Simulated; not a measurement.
# AsI3: molecular dynamics

System: AsI3, SMILES I[As](I)I.
Method: RKS r2SCAN/def2-SVP.

The geometry comes from this level: PBE0-D4/def2-TZVP. Figures and captions count atoms from 1; the log counts them from 0 in places.

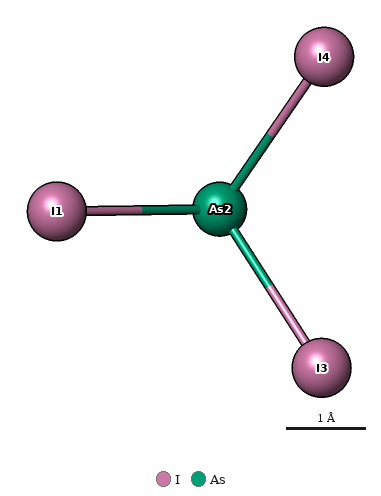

*The input geometry (ball-and-stick view, seen at a tilt; atoms are numbered from 1 in the order of the input).*

Bond lengths as drawn: As–I 2.55 Å.

Input file
```yaml
crystal:
  periodic: [false, false, false]
  atoms:
    - {symbol: I, position_ang: [0.807203, 0.749741, 2.013557]}
    - {symbol: As, position_ang: [-0.790147, -0.214265, 0.273223]}
    - {symbol: I, position_ang: [0.629921, -2.085466, -0.722504]}
    - {symbol: I, position_ang: [-0.646979, 1.549991, -1.564266]}
basis:
  gaussian: {orbitals: def2-SVP}
hamiltonian: {xc: {name: r2SCAN}}
md: {timestep: 1 fs, n_steps: 30, ensemble: nve, temperature: 300, initial_velocities: maxwell_boltzmann, seed: 209}
```

Run on 4 threads of Intel Xeon, 163 GiB of memory available, shared host.

Launched with:
```bash
dft run in.yaml --threads 4 --pin off --events-out ev --progress --plain --max-ram 10444MiB
```

The program's output
```
Functional definition: r2SCAN
  name "r2SCAN"
  cite "Furness, Kaplan, Ning, Perdew & Sun, J. Phys. Chem. Lett. 11, 8208 (2020) doi:10.1021/acs.jpclett.0c02405"
  cite "Furness, Kaplan, Ning, Perdew & Sun, J. Phys. Chem. Lett. 11, 9248 (2020) doi:10.1021/acs.jpclett.0c03077"
  parent r2scan
  parameter k0 = 0.174
  parameter k1 = 0.065
  parameter a1 = 4.9479
  exchange = r2scan_x(k0 = k0, k1 = k1, a1 = a1)
  correlation = r2scan_c
1311 factors; their error is unknown
mean field evaluation 1: about -85147.7124 eV, gradient 1.6e1 eV
mean field evaluation 2: about -85145.2044 eV, gradient 3.4e1 eV
mean field evaluation 4: about -85148.2643 eV, gradient 9.0e-1 eV
mean field evaluation 8: about -85148.2272 eV, gradient 4.2e-2 eV
mean field evaluation 16: about -85148.2272 eV, gradient 7.6e-5 eV
mean field -85148.22721125 eV, -3129.1396344722 hartree, gradient 7.6e-5 eV, S^2 0.000000; 0 other end points of the search recorded, 0 dependent functions left out
the calculation of the forces begins
reference -85148.22721931 eV, -3129.1396347682 hartree; 54, 54 occupied and 56, 56 virtual orbitals, 1311 factors
md step     0: t =     0.00 fs  T =   300.0 K  F+E_penalty+E_count = -85148.22721125 eV  E_kin = 0.077556 eV  conserved = -85148.14965525 eV  (25 SCF iters)
these checks for a lower state are left out or cut short: starts, cluster_reference, orbital_swaps, neighbouring_geometries, increment
1311 factors; their error is unknown
mean field -85148.22706999 eV, -3129.1396292810 hartree, gradient 1.2e-5 eV, S^2 0.000000; 0 other end points of the search recorded, 0 dependent functions left out
the calculation of the forces begins
reference -85148.22707805 eV, -3129.1396295770 hartree; 54, 54 occupied and 56, 56 virtual orbitals, 1311 factors
md step     1: t =     1.00 fs  T =   299.5 K  F+E_penalty+E_count = -85148.22706999 eV  E_kin = 0.077415 eV  conserved = -85148.14965514 eV  (30 SCF iters)
[... from here on the SCF iterations and repeated set-up lines of each step are left out, up to the last step ...]
md step     2: t =     2.00 fs  T =   298.4 K  F+E_penalty+E_count = -85148.22679698 eV  E_kin = 0.077142 eV  conserved = -85148.14965481 eV  (31 SCF iters)
md step     3: t =     3.00 fs  T =   296.8 K  F+E_penalty+E_count = -85148.22639501 eV  E_kin = 0.076741 eV  conserved = -85148.14965440 eV  (30 SCF iters)
md step     4: t =     4.00 fs  T =   294.8 K  F+E_penalty+E_count = -85148.22586801 eV  E_kin = 0.076214 eV  conserved = -85148.14965406 eV  (30 SCF iters)
md step     5: t =     5.00 fs  T =   292.3 K  F+E_penalty+E_count = -85148.22522068 eV  E_kin = 0.075567 eV  conserved = -85148.14965367 eV  (30 SCF iters)
md step     6: t =     6.00 fs  T =   289.4 K  F+E_penalty+E_count = -85148.22445879 eV  E_kin = 0.074806 eV  conserved = -85148.14965322 eV  (30 SCF iters)
md step     7: t =     7.00 fs  T =   286.0 K  F+E_penalty+E_count = -85148.22358903 eV  E_kin = 0.073936 eV  conserved = -85148.14965272 eV  (30 SCF iters)
md step     8: t =     8.00 fs  T =   282.2 K  F+E_penalty+E_count = -85148.22261864 eV  E_kin = 0.072967 eV  conserved = -85148.14965196 eV  (30 SCF iters)
md step     9: t =     9.00 fs  T =   278.1 K  F+E_penalty+E_count = -85148.22155625 eV  E_kin = 0.071905 eV  conserved = -85148.14965138 eV  (30 SCF iters)
md step    10: t =    10.00 fs  T =   273.7 K  F+E_penalty+E_count = -85148.22041038 eV  E_kin = 0.070760 eV  conserved = -85148.14965077 eV  (30 SCF iters)
md step    11: t =    11.00 fs  T =   269.0 K  F+E_penalty+E_count = -85148.21919031 eV  E_kin = 0.069540 eV  conserved = -85148.14965015 eV  (30 SCF iters)
md step    12: t =    12.00 fs  T =   264.0 K  F+E_penalty+E_count = -85148.21790549 eV  E_kin = 0.068256 eV  conserved = -85148.14964934 eV  (30 SCF iters)
md step    13: t =    13.00 fs  T =   258.8 K  F+E_penalty+E_count = -85148.21656620 eV  E_kin = 0.066918 eV  conserved = -85148.14964868 eV  (30 SCF iters)
md step    14: t =    14.00 fs  T =   253.5 K  F+E_penalty+E_count = -85148.21518210 eV  E_kin = 0.065534 eV  conserved = -85148.14964774 eV  (23 SCF iters)
md step    15: t =    15.00 fs  T =   248.0 K  F+E_penalty+E_count = -85148.21376393 eV  E_kin = 0.064117 eV  conserved = -85148.14964708 eV  (23 SCF iters)
md step    16: t =    16.00 fs  T =   242.4 K  F+E_penalty+E_count = -85148.21232159 eV  E_kin = 0.062675 eV  conserved = -85148.14964643 eV  (23 SCF iters)
md step    17: t =    17.00 fs  T =   236.8 K  F+E_penalty+E_count = -85148.21086512 eV  E_kin = 0.061219 eV  conserved = -85148.14964579 eV  (26 SCF iters)
md step    18: t =    18.00 fs  T =   231.2 K  F+E_penalty+E_count = -85148.20940438 eV  E_kin = 0.059759 eV  conserved = -85148.14964522 eV  (20 SCF iters)
md step    19: t =    19.00 fs  T =   225.5 K  F+E_penalty+E_count = -85148.20794892 eV  E_kin = 0.058304 eV  conserved = -85148.14964471 eV  (20 SCF iters)
md step    20: t =    20.00 fs  T =   220.0 K  F+E_penalty+E_count = -85148.20650793 eV  E_kin = 0.056864 eV  conserved = -85148.14964422 eV  (20 SCF iters)
md step    21: t =    21.00 fs  T =   214.5 K  F+E_penalty+E_count = -85148.20509017 eV  E_kin = 0.055446 eV  conserved = -85148.14964376 eV  (20 SCF iters)
md step    22: t =    22.00 fs  T =   209.1 K  F+E_penalty+E_count = -85148.20370412 eV  E_kin = 0.054061 eV  conserved = -85148.14964355 eV  (19 SCF iters)
md step    23: t =    23.00 fs  T =   203.9 K  F+E_penalty+E_count = -85148.20235705 eV  E_kin = 0.052714 eV  conserved = -85148.14964318 eV  (20 SCF iters)
md step    24: t =    24.00 fs  T =   198.9 K  F+E_penalty+E_count = -85148.20105624 eV  E_kin = 0.051413 eV  conserved = -85148.14964282 eV  (20 SCF iters)
md step    25: t =    25.00 fs  T =   194.0 K  F+E_penalty+E_count = -85148.19980819 eV  E_kin = 0.050166 eV  conserved = -85148.14964250 eV  (20 SCF iters)
md step    26: t =    26.00 fs  T =   189.4 K  F+E_penalty+E_count = -85148.19861871 eV  E_kin = 0.048976 eV  conserved = -85148.14964225 eV  (20 SCF iters)
md step    27: t =    27.00 fs  T =   185.1 K  F+E_penalty+E_count = -85148.19749288 eV  E_kin = 0.047851 eV  conserved = -85148.14964205 eV  (20 SCF iters)
md step    28: t =    28.00 fs  T =   181.0 K  F+E_penalty+E_count = -85148.19643505 eV  E_kin = 0.046793 eV  conserved = -85148.14964186 eV  (20 SCF iters)
md step    29: t =    29.00 fs  T =   177.2 K  F+E_penalty+E_count = -85148.19544895 eV  E_kin = 0.045807 eV  conserved = -85148.14964170 eV  (20 SCF iters)
these checks for a lower state are left out or cut short: starts, cluster_reference, orbital_swaps, neighbouring_geometries, increment
1311 factors; their error is unknown
mean field -85148.19453771 eV, -3129.1384337415 hartree, gradient 5.1e-5 eV, S^2 0.000000; 0 other end points of the search recorded, 0 dependent functions left out
the calculation of the forces begins
reference -85148.19454577 eV, -3129.1384340379 hartree; 54, 54 occupied and 56, 56 virtual orbitals, 1311 factors
1311 factors; their error is unknown
mean field -85148.19453771 eV, -3129.1384337415 hartree, gradient 5.1e-5 eV, S^2 0.000000; 1 other end points of the search recorded, 0 dependent functions left out
the calculation of the forces begins
reference -85148.19454577 eV, -3129.1384340379 hartree; 54, 54 occupied and 56, 56 virtual orbitals, 1311 factors
md step    30: t =    30.00 fs  T =   173.7 K  F+E_penalty+E_count = -85148.19453771 eV  E_kin = 0.044896 eV  conserved = -85148.14964173 eV  (27 SCF iters)
```

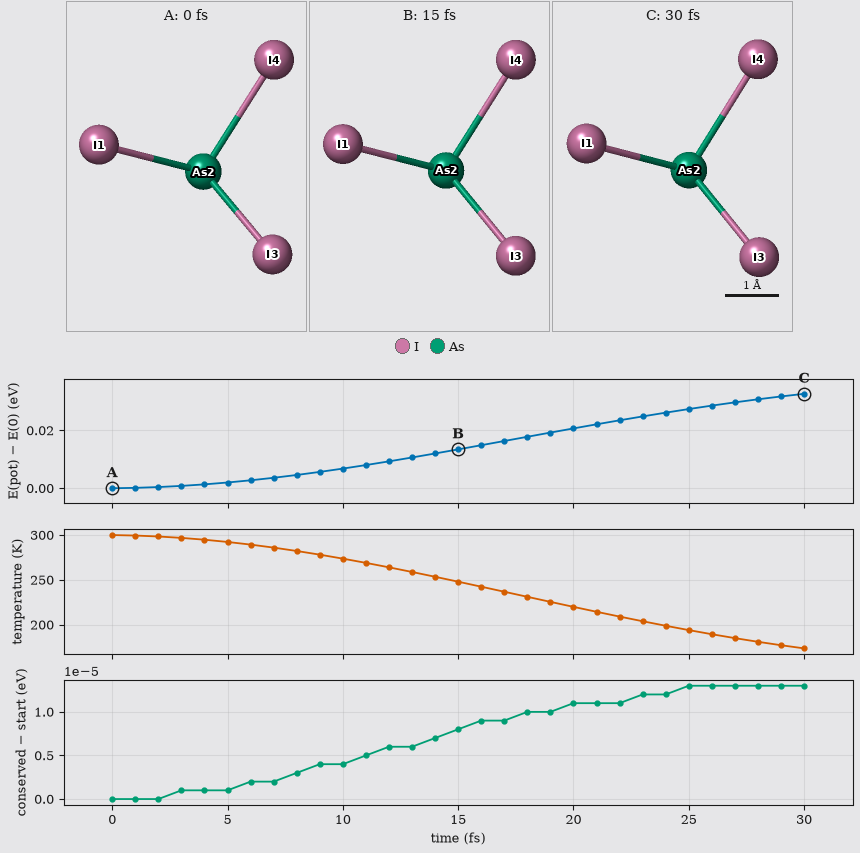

*Frames of the molecular dynamics (ball-and-stick, seen at a tilt) above the curves, on which the letters mark them.*

The trajectory kept here has 31 frames over 30 fs. The temperature starts at 300 K, ranges from 174 to 300 K and averages 208 K over the second half. The potential energy ends 0.033 eV above its first value. The conserved quantity stays within 1.3e-05 eV. After an unweighted best fit of the last frame on the first, the root-mean-square displacement is 0.05 Å.

```
Total energy: -85148.19454577 eV, -3129.1384340379 hartree
Atom 0 at     0.795522     0.764488     1.977753 Å, force     0.217351     0.135964     0.407763 eV/Å
Atom 1 at    -0.825100    -0.185291     0.277640 Å, force     0.139095    -0.724797    -0.112818 eV/Å
Atom 2 at     0.655871    -2.138511    -0.726793 Å, force    -0.292671     0.259998     0.132780 eV/Å
Atom 3 at    -0.640612     1.571184    -1.526780 Å, force    -0.063775     0.328834    -0.427725 eV/Å
Dipole moment:    -0.149242     0.090674     0.067726 e Å
```

Trajectory as extended XYZ (Å, eV, eV/Å), 21 of the 31 frames kept, from step=0 to step=30
```
4
Properties=species:S:1:pos:R:3:forces:R:3 step=0 time_fs=0.0 energy=-85148.22721 temperature=300.0
I     0.8072    0.7497    2.0136    0.1610   0.1188   0.2690
As   -0.7901   -0.2143    0.2732   -0.2520  -0.0683   0.0872
I     0.6299   -2.0855   -0.7225    0.1360  -0.2828  -0.1184
I    -0.6470    1.5500   -1.5643   -0.0450   0.2323  -0.2377
4
Properties=species:S:1:pos:R:3:forces:R:3 step=2 time_fs=2.0 energy=-85148.22680 temperature=298.4
I     0.8060    0.7504    2.0104    0.1758   0.1275   0.2897
As   -0.7920   -0.2109    0.2735   -0.2315  -0.1428   0.0710
I     0.6317   -2.0889   -0.7228    0.1002  -0.2373  -0.0966
I    -0.6465    1.5507   -1.5610   -0.0444   0.2526  -0.2642
4
Properties=species:S:1:pos:R:3:forces:R:3 step=3 time_fs=3.0 energy=-85148.22640 temperature=296.8
I     0.8054    0.7508    2.0089    0.1827   0.1316   0.2996
As   -0.7930   -0.2092    0.2736   -0.2209  -0.1792   0.0631
I     0.6327   -2.0906   -0.7229    0.0823  -0.2147  -0.0857
I    -0.6462    1.5511   -1.5594   -0.0442   0.2624  -0.2770
4
Properties=species:S:1:pos:R:3:forces:R:3 step=4 time_fs=4.0 energy=-85148.22587 temperature=294.8
I     0.8048    0.7511    2.0074    0.1894   0.1354   0.3093
As   -0.7940   -0.2076    0.2738   -0.2100  -0.2150   0.0552
I     0.6336   -2.0924   -0.7231    0.0646  -0.1922  -0.0750
I    -0.6459    1.5516   -1.5579   -0.0440   0.2718  -0.2895
4
Properties=species:S:1:pos:R:3:forces:R:3 step=6 time_fs=6.0 energy=-85148.22446 temperature=289.4
I     0.8037    0.7519    2.0044    0.2018   0.1425   0.3276
As   -0.7961   -0.2044    0.2741   -0.1877  -0.2843   0.0397
I     0.6355   -2.0959   -0.7234    0.0297  -0.1478  -0.0538
I    -0.6455    1.5525   -1.5548   -0.0438   0.2896  -0.3135
4
Properties=species:S:1:pos:R:3:forces:R:3 step=8 time_fs=8.0 energy=-85148.22262 temperature=282.2
I     0.8026    0.7527    2.0015    0.2129   0.1485   0.3445
As   -0.7983   -0.2013    0.2745   -0.1645  -0.3499   0.0247
I     0.6373   -2.0995   -0.7237   -0.0045  -0.1044  -0.0333
I    -0.6450    1.5535   -1.5518   -0.0438   0.3058  -0.3360
4
Properties=species:S:1:pos:R:3:forces:R:3 step=9 time_fs=9.0 energy=-85148.22156 temperature=278.1
I     0.8021    0.7531    2.0002    0.2178   0.1512   0.3524
As   -0.7994   -0.1999    0.2747   -0.1526  -0.3813   0.0174
I     0.6383   -2.1013   -0.7239   -0.0213  -0.0832  -0.0232
I    -0.6447    1.5540   -1.5503   -0.0439   0.3133  -0.3465
4
Properties=species:S:1:pos:R:3:forces:R:3 step=10 time_fs=10.0 energy=-85148.22041 temperature=273.7
I     0.8016    0.7535    1.9988    0.2224   0.1536   0.3598
As   -0.8006   -0.1985    0.2748   -0.1405  -0.4115   0.0102
I     0.6392   -2.1031   -0.7240   -0.0377  -0.0623  -0.0134
I    -0.6445    1.5546   -1.5489   -0.0441   0.3203  -0.3566
4
Properties=species:S:1:pos:R:3:forces:R:3 step=12 time_fs=12.0 energy=-85148.21790 temperature=264.0
I     0.8007    0.7544    1.9961    0.2303   0.1575   0.3734
As   -0.8029   -0.1958    0.2752   -0.1158  -0.4684  -0.0039
I     0.6411   -2.1068   -0.7244   -0.0698  -0.0217   0.0056
I    -0.6440    1.5557   -1.5461   -0.0446   0.3326  -0.3752
4
Properties=species:S:1:pos:R:3:forces:R:3 step=14 time_fs=14.0 energy=-85148.21518 temperature=253.5
I     0.7998    0.7553    1.9936    0.2364   0.1602   0.3852
As   -0.8053   -0.1934    0.2756   -0.0904  -0.5203  -0.0174
I     0.6429   -2.1104   -0.7247   -0.1006   0.0172   0.0238
I    -0.6436    1.5570   -1.5435   -0.0454   0.3428  -0.3916
4
Properties=species:S:1:pos:R:3:forces:R:3 step=15 time_fs=15.0 energy=-85148.21376 temperature=248.0
I     0.7994    0.7558    1.9924    0.2388   0.1611   0.3904
As   -0.8066   -0.1923    0.2758   -0.0774  -0.5442  -0.0240
I     0.6438   -2.1122   -0.7249   -0.1155   0.0361   0.0325
I    -0.6434    1.5577   -1.5422   -0.0459   0.3470  -0.3989
4
Properties=species:S:1:pos:R:3:forces:R:3 step=16 time_fs=16.0 energy=-85148.21232 temperature=242.4
I     0.7990    0.7563    1.9912    0.2407   0.1617   0.3951
As   -0.8078   -0.1912    0.2759   -0.0642  -0.5667  -0.0305
I     0.6447   -2.1140   -0.7251   -0.1300   0.0544   0.0410
I    -0.6432    1.5584   -1.5410   -0.0465   0.3506  -0.4056
4
Properties=species:S:1:pos:R:3:forces:R:3 step=18 time_fs=18.0 energy=-85148.20940 temperature=231.2
I     0.7983    0.7573    1.9889    0.2432   0.1619   0.4030
As   -0.8103   -0.1894    0.2763   -0.0372  -0.6075  -0.0432
I     0.6465   -2.1177   -0.7254   -0.1580   0.0898   0.0572
I    -0.6428    1.5599   -1.5385   -0.0480   0.3558  -0.4170
4
Properties=species:S:1:pos:R:3:forces:R:3 step=20 time_fs=20.0 energy=-85148.20651 temperature=220.0
I     0.7976    0.7584    1.9867    0.2437   0.1609   0.4089
As   -0.8128   -0.1878    0.2766   -0.0095  -0.6423  -0.0555
I     0.6482   -2.1213   -0.7257   -0.1844   0.1232   0.0724
I    -0.6424    1.5615   -1.5363   -0.0497   0.3583  -0.4258
4
Properties=species:S:1:pos:R:3:forces:R:3 step=21 time_fs=21.0 energy=-85148.20509 temperature=214.5
I     0.7974    0.7589    1.9857    0.2432   0.1598   0.4111
As   -0.8140   -0.1872    0.2767    0.0046  -0.6575  -0.0615
I     0.6491   -2.1231   -0.7258   -0.1970   0.1391   0.0796
I    -0.6422    1.5624   -1.5352   -0.0508   0.3585  -0.4291
4
Properties=species:S:1:pos:R:3:forces:R:3 step=22 time_fs=22.0 energy=-85148.20370 temperature=209.1
I     0.7971    0.7595    1.9847    0.2422   0.1585   0.4127
As   -0.8153   -0.1866    0.2769    0.0189  -0.6711  -0.0675
I     0.6499   -2.1248   -0.7260   -0.2093   0.1546   0.0865
I    -0.6420    1.5632   -1.5341   -0.0519   0.3581  -0.4318
4
Properties=species:S:1:pos:R:3:forces:R:3 step=24 time_fs=24.0 energy=-85148.20106 temperature=198.9
I     0.7966    0.7607    1.9828    0.2388   0.1548   0.4145
As   -0.8178   -0.1857    0.2771    0.0481  -0.6937  -0.0792
I     0.6515   -2.1283   -0.7262   -0.2326   0.1840   0.0997
I    -0.6416    1.5651   -1.5321   -0.0543   0.3550  -0.4350
4
Properties=species:S:1:pos:R:3:forces:R:3 step=26 time_fs=26.0 energy=-85148.19862 temperature=189.4
I     0.7962    0.7619    1.9810    0.2335   0.1497   0.4142
As   -0.8203   -0.1852    0.2774    0.0778  -0.7102  -0.0906
I     0.6530   -2.1318   -0.7264   -0.2542   0.2113   0.1117
I    -0.6413    1.5670   -1.5302   -0.0571   0.3491  -0.4353
4
Properties=species:S:1:pos:R:3:forces:R:3 step=27 time_fs=27.0 energy=-85148.19749 temperature=185.1
I     0.7960    0.7625    1.9801    0.2301   0.1468   0.4133
As   -0.8215   -0.1851    0.2774    0.0930  -0.7161  -0.0963
I     0.6538   -2.1335   -0.7265   -0.2644   0.2243   0.1174
I    -0.6411    1.5680   -1.5293   -0.0587   0.3451  -0.4345
4
Properties=species:S:1:pos:R:3:forces:R:3 step=28 time_fs=28.0 energy=-85148.19644 temperature=181.0
I     0.7958    0.7632    1.9793    0.2263   0.1435   0.4120
As   -0.8227   -0.1851    0.2775    0.1082  -0.7205  -0.1018
I     0.6545   -2.1352   -0.7266   -0.2743   0.2367   0.1228
I    -0.6409    1.5690   -1.5284   -0.0603   0.3404  -0.4329
4
Properties=species:S:1:pos:R:3:forces:R:3 step=30 time_fs=30.0 energy=-85148.19454 temperature=173.7
I     0.7955    0.7645    1.9778    0.2174   0.1360   0.4078
As   -0.8251   -0.1853    0.2776    0.1391  -0.7248  -0.1128
I     0.6559   -2.1385   -0.7268   -0.2927   0.2600   0.1328
I    -0.6406    1.5712   -1.5268   -0.0638   0.3288  -0.4277
```

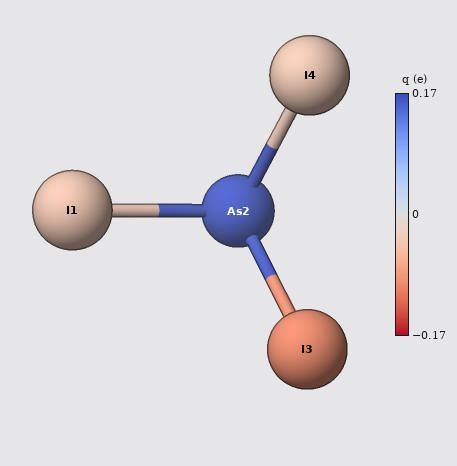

*Mulliken charges, as the colour of each atom (ball-and-stick view, seen on its broad side; atoms are numbered from 1 in the order of the input).*

By element: I −0.09 to −0.03 and As +0.16 e.

Key numbers

| quantity | value |
| --- | --- |
| outcome | finished |
| mean temperature over the second half | 208 K |
| trajectory | 30 steps, 30 fs |
| ensemble | nve |
| temperature in the input | 300 K |
| time step | 1 fs |
| potential energy (last step) | −85148.1945 eV |
| SCF solution under orbital rotations (last step) | stable |
| largest force (length of the vector) (last step) | 0.747 eV/Å |
| dipole moment (last step) | 0.90 D |
| wall time | 35 s (CPU time 2.1 min) |
| peak memory | 0.23 GiB |

Notes

So short a trajectory is not equilibrated.
